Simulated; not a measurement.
# Co3Ge2: what the fields show

Input

```
crystal:
  lattice:
    - [3.9043423424, 0.0, 0.0]
    - [-1.9521711712, 3.3812596536, 0.0]
    - [0.0, 0.0, 4.8381129618]
  atoms:
    - { symbol: Co, position: [0.6666666667, 0.3333333333, 0.2423688258], spin: 1.47 }
    - { symbol: Co, position: [0.6666666667, 0.3333333333, 0.7576311742], spin: 1.47 }
    - { symbol: Co, position: [0.0, 0.0, 0.5], spin: 0.65 }
    - { symbol: Ge, position: [0.0, 0.0, 0.0] }
    - { symbol: Ge, position: [0.3333333333, 0.6666666667, 0.5] }
basis:
  ecutwfc: 500
kpoints:
  mp_grid: { grid: [12, 12, 10] }
hamiltonian:
  xc: r2scan
scf:
  occupations: { method: gaussian, width: 0.15 }
output:
  forces: true
  stress: true
  eigenvalues: true
  populations: true
  write_density: true
  write_potential: true
  elf: true
  volumetric_format: npy
magnetization:
  spin_polarized: true
```

Command:

```sh
dft run input.yaml --threads 2 --pin off --max-ram 5120MiB --backend cpu --events-out ev --progress --plain --runs-dir out
```

Below, planes, directions and counts refer to the conventional cell (a = 3.90 Å, b = 3.90 Å, c = 4.84 Å, α = 90.00°, β = 90.00°, γ = 120.00°).

Space group P-6m2; a structure from a database of computed crystals, not necessarily the ambient phase; spin-polarised.

Level of theory: DFT r2SCAN, scalar-relativistic, plane waves, PAW.

Core electrons are frozen (PAW), and the valence fields are smoothed inside the atomic spheres.

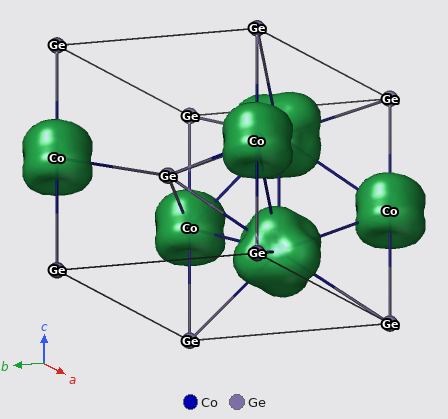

Figure 1. Isosurface of the magnetisation density (up minus down) at +0.08 e/Å³ (green), seen at an oblique angle. Sticks mark near contacts.

**Describe the spin distribution.**

The spin density sits on Co: +1.4 μB (×2) and +0.6 μB in one cell of 5 atoms: parallel moments (a ferromagnetic arrangement) in this solution. The cell of the calculation (5 atoms) carries 3.0 μB of net spin moment.

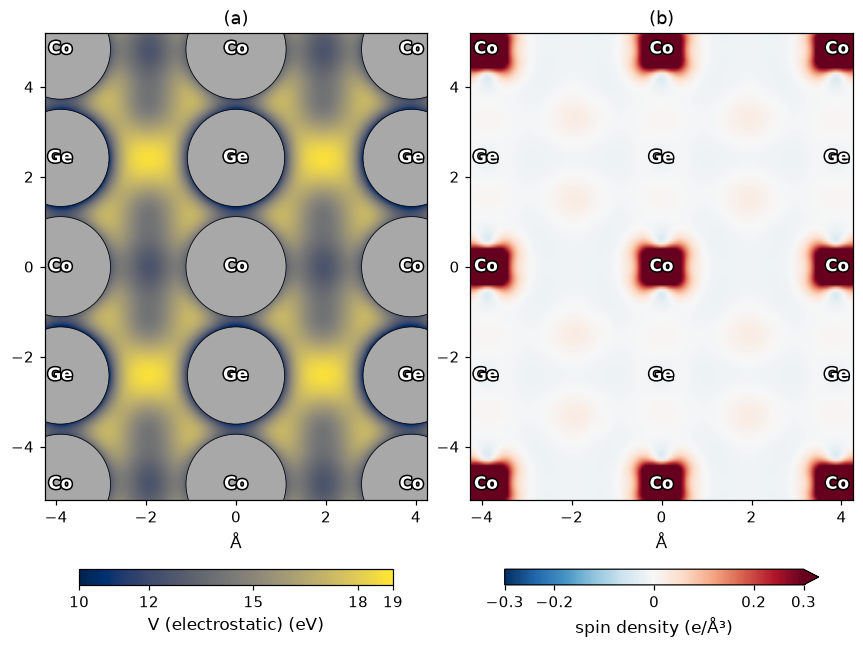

Figure 2. (a) electrostatic potential (local pseudopotential plus Hartree) felt by an electron; (b) spin density on the (010) plane of the conventional cell. Grey discs cover the atomic cores in the potential map.

**Interpret the plot.**

The section cuts through Co and Ge sites. The spin density sits on Co: +1.4 μB (×2) and +0.6 μB in one cell of 5 atoms: parallel moments (a ferromagnetic arrangement) in this solution. The cell of the calculation (5 atoms) carries 3.0 μB of net spin moment. Outside the cores the potential energy rises away from the atoms and is highest about 1.6 Å from the nearest atoms; its zero is arbitrary.

**Does the calculation give a band gap?**

It is metallic or semimetallic at this level of theory: no gap opens.

Cost: the r2SCAN single point behind this (5 atoms in its input) took 70 s (wall time) on 2 threads of AMD EPYC 9R45 (Zen 5), with a peak memory of 1 GiB. The host was shared, so the time is rough. The program was a development build.
